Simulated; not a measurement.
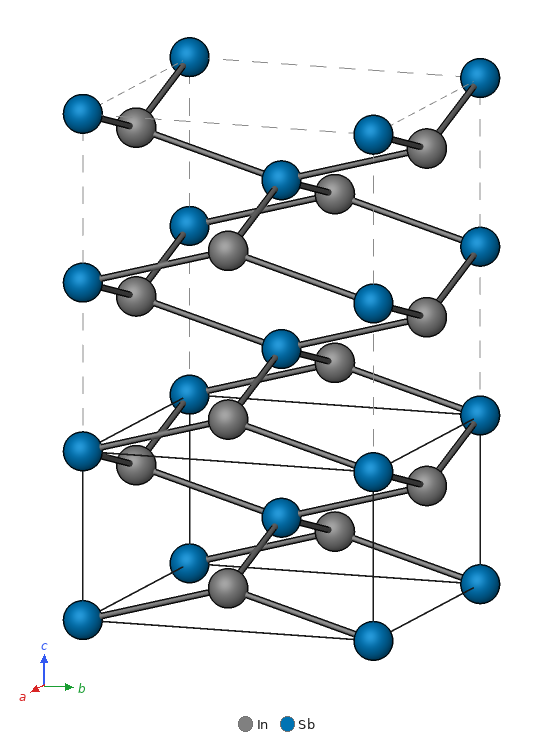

Ball-and-stick model, viewed slightly off an axis. The drawing covers 1×1×3 cells, and the solid lines enclose one conventional unit cell.

Summary of the structure:

- The stoichiometry is InSb.
- The symmetry is that of I-4m2 (No. 119), on a body-centred tetragonal lattice.
- In the cell are 2 In, 2 Sb, which makes 2 formula units.
- Each In atom has four Sb around it. Each Sb has four In.
- The bonds build a three-dimensional framework.

It derives from a structure listed in the Materials Project. Earlier steps of the study may have refined or changed the cell and positions. A calculation with the program used it as input.

The PBE single point behind this (2 atoms in its input) took 24 s (wall time) on one thread (processor not recorded). The program was a development build.
